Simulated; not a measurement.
# Single-point calculation, with input and output: Mo6CO

- system: Mo6CO (slab, 8 atoms in the cell)
- method: DFT PBE, scalar-relativistic, plane waves, PAW, no spin polarisation

The structure derives from an entry of the Crystallography Open Database. Figures and captions count atoms from 1; the log counts them from 0 in places.

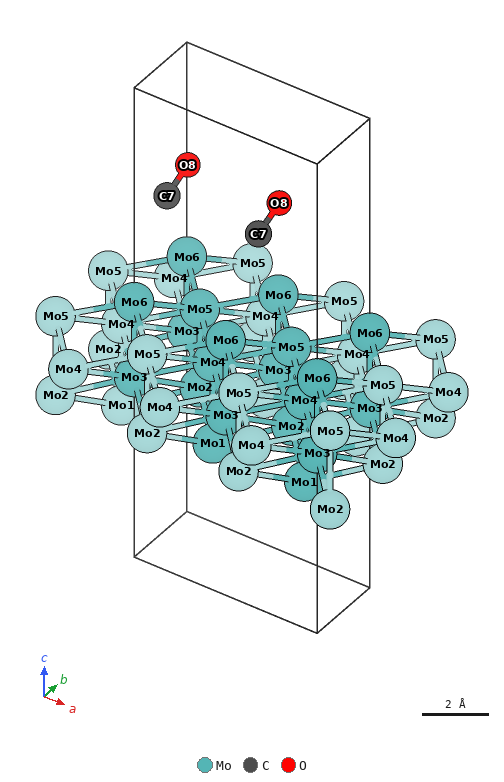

Fig. 1: The input geometry (ball-and-stick view of the 2 × 1 repeat of the cell, with the vacuum cut short, seen slightly off an axis; neighbours outside the cell are drawn fainter; atoms are numbered from 1 in the order of the input).

The input
```yaml
crystal:
  lattice:
    - [4.4695355114, 0.0, 0.0]
    - [-2.2347677557, 3.870731296, 0.0]
    - [0.0, 0.0, 22.2594351375]
  atoms:
    - { symbol: Mo, position: [0.6666666667, 0.3333333333, 0.1796990793] }
    - { symbol: Mo, position: [0.3333333333, 0.6666666667, 0.220685749] }
    - { symbol: Mo, position: [0.0, 0.0, 0.2616724188] }
    - { symbol: Mo, position: [0.6666666667, 0.3333333333, 0.2990140341] }
    - { symbol: Mo, position: [0.3333333333, 0.6666666667, 0.3355214634] }
    - { symbol: Mo, position: [0.0, 0.0, 0.3710532224] }
    - { symbol: C, position: [0.1666666667, 0.3333333333, 0.5134647428] }
    - { symbol: O, position: [0.2726213046, 0.5452426092, 0.5503140097] }
basis:
  ecutwfc: 420
kpoints:
  mp_grid: { grid: [6, 6, 1] }
hamiltonian:
  xc: pbe
scf:
  occupations: { method: gaussian, width: 0.1 }
output:
  forces: true
  eigenvalues: true
  write_density: true
  write_potential: true
  elf: true
  volumetric_format: npy
efield:
  axis: 3
  dipole_correction: true
  ramp_width: 0.04
```

Machine: 2 threads of AMD EPYC (Zen 5), 32 GiB of memory available, shared host.

Run as:
```bash
dft run input.yaml --threads 2 --pin off --max-ram 6144MiB --backend cpu --events-out ev --progress --plain --runs-dir out
```

What the program printed
```
Engine: dft, x86_64-unknown-linux-gnu
Pseudopotentials: kind: paw
Pseudopotential: Mo, paw, valence charge 14, recommended cutoff 420 eV (normal), Mo.paw
Pseudopotential: C, paw, valence charge 4, recommended cutoff 420 eV (normal), C.paw
Pseudopotential: O, paw, valence charge 6, recommended cutoff 420 eV (normal), O.paw
Functional definition: PBE
  parameter kappa = 0.804
  parameter beta = 0.06672455060314922
  exchange = pbe_x(kappa = kappa, mu = beta*pi^2/3)
  correlation = pbe_c(beta = beta)
Crystal: 8 atoms, lattice volume = 385.096 Å³
Basis set: ecut = 420 eV, 7521 PW (Γ), exchange–correlation on 60×60×300 points (8 copies of the dense FFT grid, shifted against one another)
Bands: 57, of which v1, the nominal top of the filled ones, is band 47 counted from 1 (46 counted from 0)
Symmetry: 2 space group operations
Space group: Cm (ITA 8), of the structure as read, at distance tolerance 7.3e-5 Å
k-points: 13 of 36 (time reversal used)
Non-local potential: Mo, projectors of the file, l = 0: 3, l = 1: 2, l = 2: 2, l = 3: 1
Non-local potential: C, projectors of the file, l = 0: 2, l = 1: 2, l = 2: 1
Non-local potential: O, projectors of the file, l = 0: 2, l = 1: 2, l = 2: 1
PAW form: soft (Blöchl's): semilocal exchange-correlation on the pseudo side does not see the compensation charge
PAW one-centre angular grid: Mo, 590 points (default); XC on 64 Gauss nodes
PAW one-centre angular grid: C, 110 points (default); XC on 64 Gauss nodes
PAW one-centre angular grid: O, 110 points (default); XC on 64 Gauss nodes
Initial density: superposition of atomic densities (neutral atoms: chi_scale 0, normalization atom), corrected by the library's trained network
Initial wavefunctions: pseudopotential atomic-orbital guess
Functional: x = pbe(κ = 0.804, μ = 0.2195149727645171), c = pbe(β = 0.06672455060314922)
SCF iter   1: F=—  HF=-30546.015712 eV  |F-HF|=—  |Δ(HF+E_count)|=         —  Δρ=8.45e-3  dr2=1.20e0  ethr=1.77e-3  p=-0.197 e·Å  D=-9.25e-2 V/Å  ΔV_dip=2.06 eV  dr2_dipole=4.45e-1  V_vac-E_F(+/−)=5.57/3.51 eV  ⟨swp⟩=8.2  Hψ=3232  notcnv=0
efield: sawtooth ramp at fractional position 0.8450 (placed from the atoms, in the widest stretch of the axis that holds none; the zero of the levels goes with the place), width 0.0400; the density the first Hamiltonian is built on has a dipole p = -0.197 e·Å; the dipole correction subtracts the counter field D = -9.25e-2 V/Å, which shifts the + side's vacuum level by +2.06 eV against the − side's; the planar-averaged density in the ramp window peaks in size at 8.2e-5 e/Å³
preconditioner: auto → LDOS  [metal: Δε(μ)=0.047 eV  Ē_g=4.417 eV  σ=0.100 eV  W_gap=0.25  n_scr=80 (ndim 8)  ℏωp=12.6 eV  f_vac=0.574  D(μ)=9.68/eV (n_scr^D=68)  β→1.0]
SCF iter   2: F=—  HF=-30545.936714 eV  |F-HF|=—  |Δ(HF+E_count)|=   7.90e-2  Δρ=6.06e-3  dr2=2.55e-1  ethr=1.28e-3  p=-0.054 e·Å  D=-2.52e-2 V/Å  ΔV_dip=0.56 eV  dr2_dipole=2.01e-3  V_vac-E_F(+/−)=4.02/3.46 eV  ⟨swp⟩=2.0  Hψ=1207  notcnv=0  defer=38
SCF iter   3: F=—  HF=-30545.924499 eV  |F-HF|=—  |Δ(HF+E_count)|=   1.22e-2  Δρ=3.90e-3  dr2=8.75e-2  ethr=2.72e-4  p=-0.074 e·Å  D=-3.49e-2 V/Å  ΔV_dip=0.78 eV  dr2_dipole=1.50e-2  V_vac-E_F(+/−)=4.28/3.51 eV  ⟨swp⟩=2.0  Hψ=1248  notcnv=0  defer=37
SCF iter   4: F=—  HF=-30545.912590 eV  |F-HF|=—  |Δ(HF+E_count)|=   1.19e-2  Δρ=1.13e-3  dr2=1.34e-2  ethr=9.31e-5  p=-0.056 e·Å  D=-2.65e-2 V/Å  ΔV_dip=0.59 eV  dr2_dipole=1.69e-3  V_vac-E_F(+/−)=4.12/3.53 eV  ⟨swp⟩=2.0  Hψ=914  notcnv=0  defer=37
SCF iter   5: F=—  HF=-30545.911243 eV  |F-HF|=—  |Δ(HF+E_count)|=   1.35e-3  Δρ=3.28e-4  dr2=9.37e-4  ethr=1.43e-5  p=-0.048 e·Å  D=-2.24e-2 V/Å  ΔV_dip=0.50 eV  dr2_dipole=5.70e-6  V_vac-E_F(+/−)=4.04/3.54 eV  ⟨swp⟩=1.9  Hψ=1039  notcnv=0  defer=37
SCF iter   6: F=—  HF=-30545.911345 eV  |F-HF|=—  |Δ(HF+E_count)|=   1.02e-4  Δρ=1.40e-4  dr2=3.06e-4  ethr=9.97e-7  p=-0.045 e·Å  D=-2.12e-2 V/Å  ΔV_dip=0.47 eV  dr2_dipole=6.52e-7  V_vac-E_F(+/−)=4.02/3.55 eV  ⟨swp⟩=2.2  Hψ=1004  notcnv=0  defer=37
SCF iter   7: F=—  HF=-30545.911373 eV  |F-HF|=—  |Δ(HF+E_count)|=   2.80e-5  Δρ=4.93e-5  dr2=3.09e-5  ethr=3.26e-7  p=-0.043 e·Å  D=-2.04e-2 V/Å  ΔV_dip=0.45 eV  dr2_dipole=1.96e-6  V_vac-E_F(+/−)=4.02/3.56 eV  ⟨swp⟩=2.0  Hψ=970  notcnv=0  defer=37
SCF iter   8: F=—  HF=-30545.911782 eV  |F-HF|=—  |Δ(HF+E_count)|=   4.09e-4  Δρ=1.56e-5  dr2=2.49e-6  ethr=3.29e-8  p=-0.042 e·Å  D=-1.99e-2 V/Å  ΔV_dip=0.44 eV  dr2_dipole=3.24e-7  V_vac-E_F(+/−)=4.01/3.57 eV  ⟨swp⟩=2.1  Hψ=992  notcnv=0  defer=37
SCF iter   9: F=—  HF=-30545.911783 eV  |F-HF|=—  |Δ(HF+E_count)|=   1.14e-6  Δρ=5.81e-6  dr2=4.06e-7  ethr=2.65e-9  p=-0.042 e·Å  D=-1.96e-2 V/Å  ΔV_dip=0.44 eV  dr2_dipole=6.68e-9  V_vac-E_F(+/−)=4.01/3.57 eV  ⟨swp⟩=2.6  Hψ=1023  notcnv=0  defer=37
SCF iter  10: F=-30545.911783 eV  HF=-30545.911783 eV  |F-HF|=1.49e-8  |Δ(HF+E_count)|=   1.95e-7  Δρ=2.58e-6  dr2=7.12e-8  ethr=1.06e-10  p=-0.042 e·Å  D=-1.96e-2 V/Å  ΔV_dip=0.44 eV  dr2_dipole=9.23e-10  V_vac-E_F(+/−)=4.01/3.57 eV  ⟨swp⟩=22.0  Hψ=6383  notcnv=0
SCF 1 converged in 10 iterations: F = -30545.911783 eV  dr2 = 7.12e-8
  greatest PAW one-centre occupation: 0.998 electrons in one spin orbital (limit 2), on the Mo atom at site 5 (counted from 0), in its partial waves of l = 0
```

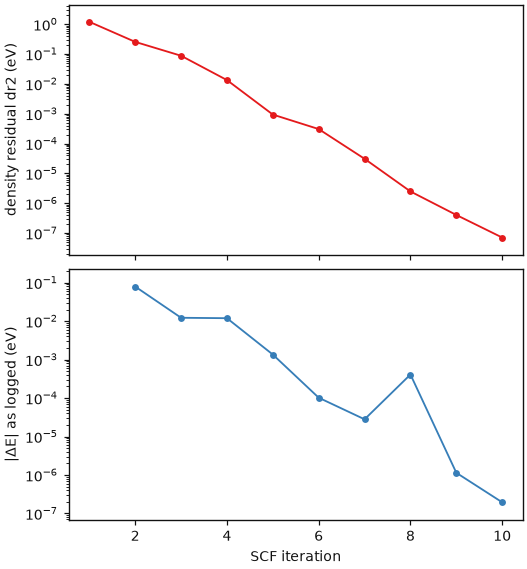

Fig. 2: Convergence of the self-consistent field: density residual dr2 and size of the energy change against the SCF iteration. The residual falls at every step.

```
WARN: The output density's exchange-correlation potential varies sharply where the density is thin. Do not read a vacuum level from v_tot or v_xc, or from such a field of the output density. On a cell that repeats whose density bears no net charge and no dipole along the vacuum's axis use v_es (v_loc + v_h of the components); under efield.dipole_correction with no amplitude use v_es + v_field, which holds any external_charges[].barrier, or the levels of the report's work_function block, which leave it out; under a non-zero efield.amplitude the vacuum is tilted and has no level; on a cell that repeats and bears such a dipole with no correction it is tilted too, and efield.dipole_correction with no amplitude gives each side of its ramp a level where efield: is served; in a cell that repeats whose density bears a net charge (total_charge, or a fill off its count) it is curved and has none; of a slab under crystal.periodic whose density bears no net charge use v_es, which has a level on each side, short of where the two are joined; of another it falls or rises all the way out and has none; of a slab beside external_charges read slab_vacuum_level instead, which it has where they leave it neutral. The grid or the basis barely resolves most such structure, and the values can differ between equally converged runs; as a rule a tighter scf.convergence.dr2_threshold does not remove it. Where the density itself ripples (under the LDA too) a higher basis.ecutwfc lessens it. The files hold the spikes' plane waves up to the density's cutoff. Files: v_tot_of_output_density and the like, and their columns of v_z.tsv (output.write_potential); v_xc_of_output_density and the like, and their columns of v_comp_z.tsv (output.write_potential_components). Measured: with its Gaussian average of σ = 0.25 Å subtracted twice, the exchange-correlation potential is over 0.1 eV at 271 of the grid points where the equally averaged density (valence and model cores) is under 1e-3 e/Å³, and 0.705 eV at the most among them, at an averaged density of 8.5e-4 e/Å³. The input density's (outcome.potential() and, of a run that writes arrays, v_tot and v_xc) is over 0.1 eV, so measured, at 276 points of its own thin density, 0.705 eV at the most. See output.write_potential in the manual, Limitations
SCF converged after 10 iterations
Free energy (F): -30545.911783 eV
Harris-Foulkes:  -30545.911783 eV  (|F-HF|=1.49e-8)
Internal energy: -30545.859518 eV  (E = F + TS)
E sigma→0 (E₀):  -30545.885650 eV
Entropy (-TS):   -0.052265 eV (-6.533 meV/atom)
Fermi energy:    2.820164 eV
Dipole field:    D = -0.019543 V/Å  (p = -0.041590 e·Å, saw-weighted, corrected)
Work function:   Φ+ = 4.0095 eV   Φ− = 3.5745 eV
Levels:          The Fermi level and band energies are counted from a zero that moves with the ramp; work functions are not
--- Per-component energies (eV) ---
  E_band       = -1922.481369
  E_kinetic    = 2889.801423
  E_local      = -84168.457701  (includes V_loc(G=0)·N_el)
  E_nonlocal   = 942.574434
  E_hartree    = 40416.849991
  E_xc         = -1209.660771
  E_vxc        = -1509.622037  (∫ρ·V_xc dr)
  E_paw        = -19466.102298  (= ΣΔE_a)
  E_vpaw       = -908.089604  (= ΣTr[D̂ρ^β])
  E_aug_tail   = 0.002691  (compensation charges beyond the density's cutoff)
  E_efield     = 0.000406  (sawtooth field / dipole correction)
  E_vefield    = -2.438652  (∫n·V_field dr)
  E_ewald      = 30049.132306
  E_smearing   = -0.052265  (= −TS)
  E_closure    = 0.000000  (closes the sum)
  Σ components = -30545.911783   (vs F -30545.911783, Δ=0.00e0)
--- Forces (eV/Å), atoms counted from 1 ---
  atom   1  Mo     0.00000000    -0.01341324     1.44913181
  atom   2  Mo     0.00000000     0.01152011    -0.18277714
  atom   3  Mo    -0.00000000    -0.00722289    -1.41444443
  atom   4  Mo    -0.00000000     0.02227564    -0.16602127
  atom   5  Mo    -0.00000000     0.02291137     0.07418124
  atom   6  Mo     0.00000000     0.06145160     0.47027869
  atom   7  C      0.00000000     1.53017930     1.39845566
  atom   8  O     -0.00000000    -1.62769946    -1.62876979
  max |Σ_I F_I| component: 3.48e-5 eV/Å
--- Band table (eV; the first three rows and the last of 13) ---
  k-point 0: bands = ["-58.3316", "-58.1037", "-58.0504", "-58.0305", "-57.8821", "-57.8228", "-32.8038", "-32.6619", "-32.6613", "-32.6331", "-32.5512", "-32.5507", "-32.4434", "-32.2935", "-32.2931", "-31.9802", "-31.9797", "-31.8872", "-31.8041", "-31.6850", "-31.6845", "-31.6044", "-31.6041", "-31.5883", "-22.0961", "-7.3448", "-4.7449", "-4.7212", "-3.2599", "-2.7579", "-1.8620", "-1.8612", "-0.8420", "-0.1250", "-0.1242", "0.1942", "0.1949", "0.2107", "0.3385", "0.8955", "0.8959", "1.1211", "1.5805", "1.5814", "1.6032", "1.6033", "1.8896", "2.8113", "3.9108", "3.9527", "4.0197", "4.0599", "4.2332", "4.4831", "4.5415", "4.6636", "4.8228"]
  k-point 1: bands = ["-58.3102", "-58.1031", "-58.0586", "-58.0293", "-57.8872", "-57.8337", "-32.8473", "-32.7939", "-32.7346", "-32.6471", "-32.4783", "-32.4519", "-32.3905", "-32.2719", "-32.2237", "-31.9640", "-31.9599", "-31.8880", "-31.8053", "-31.7321", "-31.6852", "-31.6548", "-31.6022", "-31.5734", "-22.0945", "-7.3629", "-4.7739", "-4.7359", "-2.9379", "-2.6634", "-1.6788", "-1.6482", "-1.0161", "-0.4643", "-0.2441", "-0.1540", "0.0729", "0.3081", "0.4389", "0.9189", "1.0469", "1.2478", "1.4752", "1.7964", "1.9250", "1.9967", "2.2053", "2.9236", "3.6211", "3.6782", "4.0371", "4.1265", "4.2752", "4.3506", "4.4810", "4.6882", "4.8444"]
  k-point 2: bands = ["-58.2540", "-58.1208", "-58.0757", "-58.0175", "-57.8987", "-57.8576", "-32.9332", "-32.9218", "-32.7495", "-32.6097", "-32.5098", "-32.4397", "-32.2158", "-32.1740", "-32.0938", "-32.0705", "-31.9370", "-31.9165", "-31.8392", "-31.7506", "-31.6912", "-31.6791", "-31.5971", "-31.5640", "-22.0912", "-7.3991", "-4.8234", "-4.7647", "-2.5940", "-2.0978", "-1.5353", "-1.2176", "-1.0544", "-0.6516", "-0.2836", "-0.2436", "0.2124", "0.3281", "0.4638", "0.7820", "0.7872", "1.0919", "1.4738", "1.6701", "2.4337", "2.4957", "2.6783", "2.8557", "3.1800", "3.8477", "3.8889", "4.0777", "4.1379", "4.5226", "4.5348", "4.6325", "4.7878"]
  k-point 12: bands = ["-58.2095", "-58.1405", "-58.0924", "-58.0059", "-57.9065", "-57.8707", "-32.9685", "-32.9145", "-32.7513", "-32.6395", "-32.5335", "-32.3658", "-32.2778", "-32.1582", "-32.0680", "-32.0360", "-31.9925", "-31.8833", "-31.8020", "-31.7594", "-31.6848", "-31.6758", "-31.6218", "-31.5532", "-22.0903", "-7.3681", "-4.8670", "-4.7715", "-2.5582", "-1.7340", "-1.4873", "-1.1914", "-0.8381", "-0.7054", "-0.5407", "0.0117", "0.1438", "0.4610", "0.5952", "0.8078", "1.0689", "1.1632", "1.3500", "1.6420", "2.2833", "2.5290", "2.6731", "2.8999", "3.1251", "3.3965", "3.8265", "3.9774", "4.0599", "4.1997", "4.3646", "4.4587", "4.5775"]
```

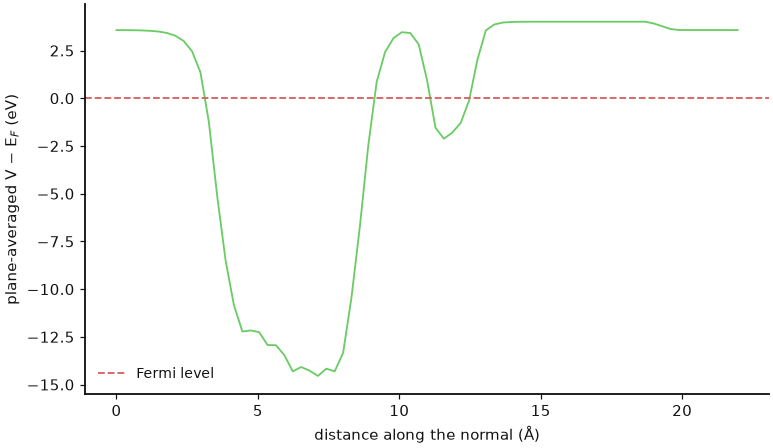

Fig. 3: Plane average of the electrostatic potential energy of an electron across the cell, from the Fermi level. The vacuum level lies 4.01 eV above the Fermi level on the upper side and 3.57 eV on the lower.

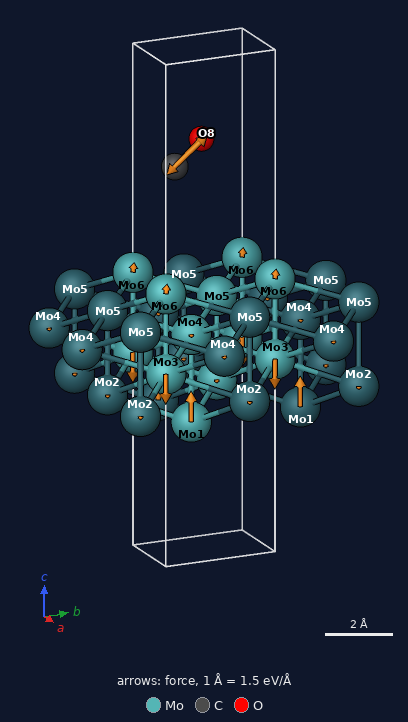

Fig. 4: Forces on the atoms as orange arrows (ball-and-stick view of the cell of the calculation, with the vacuum cut short, seen slightly off an axis; neighbours outside the cell are drawn fainter; atoms are numbered from 1 in the order of the input); the smallest are left out. The largest act on O8 (2.30 eV/Å); C7 (2.07 eV/Å); Mo1 (1.45 eV/Å); Mo3 (1.41 eV/Å). The geometry is not a stationary point of this energy.

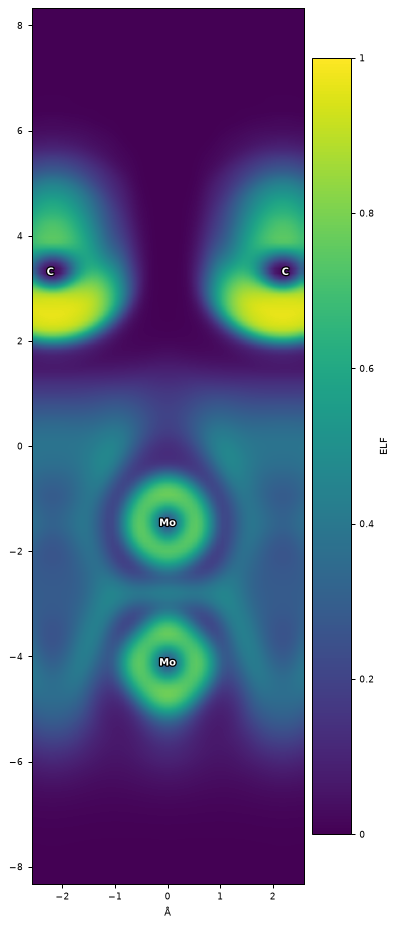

Fig. 5: ELF on the (010) plane of the calculation cell, a cut from vacuum to vacuum. The plane passes through Mo and C nuclei. Mo–Mo (2.66 Å): the ELF is about 0.40 at the midpoint; no shared electron pair. The strong features right at Mo lie inside the PAW spheres (semicore, d or f shells) and say nothing about bonding. Core electrons are frozen (PAW), so the fields are smoothed inside the atomic spheres.

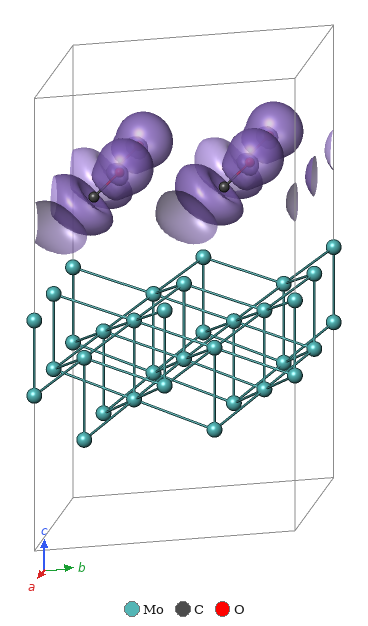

Fig. 6: Isosurface of the electron localisation function at 0.7 (purple), seen at an oblique angle. Core shells and regions of very low density are left out. Sticks mark near contacts. Counts are for one cell; the picture repeats the cell along the surface. Profiles from the grid: C–O (1.16 Å): the ELF peaks at about 0.85 between the atoms (inside overlapping PAW spheres, so only a guide); a multiple bond by its length, whose ELF region spreads away from the axis. Mo–Mo (2.43 Å): the ELF is about 0.40 at the midpoint (no shared electron pair).

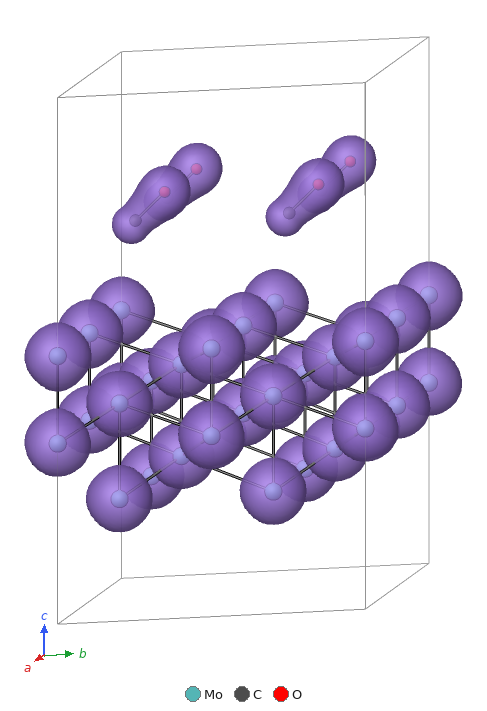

Fig. 7: Isosurface of the valence pseudo-density at 1 e/Å³ (purple), seen slightly off an axis. Sticks mark near contacts. At this value the density breaks into separate islands; it holds about 65 % of the electrons treated as valence (semicore included). It is pinched off along the Mo–Mo (2.43 Å), Mo–Mo (2.56 Å) and Mo–Mo (2.66 Å) contacts. On the grid the lowest density along these lines, outside the cores, is 3.6 e/Å³ (C–O, 1.16 Å), 0.71 e/Å³ (Mo–Mo, 2.43 Å), 0.55 e/Å³ (Mo–Mo, 2.56 Å) and 0.48 e/Å³ (Mo–Mo, 2.66 Å).

Results in brief

| quantity | value |
| --- | --- |
| outcome | converged |
| electrons treated | 94 |
| free energy | −30545.9118 eV |
| work function, top face | 4.01 eV |
| work function, bottom face | 3.57 eV |
| Fermi energy | 2.820 eV |
| gap on the k-point mesh | none (metallic) |
| work function (upper face) | 4.01 eV |
| largest force (length of the vector) | 2.303 eV/Å |
| wall time | 6.1 s (CPU time 12 s) |
| peak memory | 0.71 GiB |

The program warns: the exchange-correlation potential is rough where the density is thin.
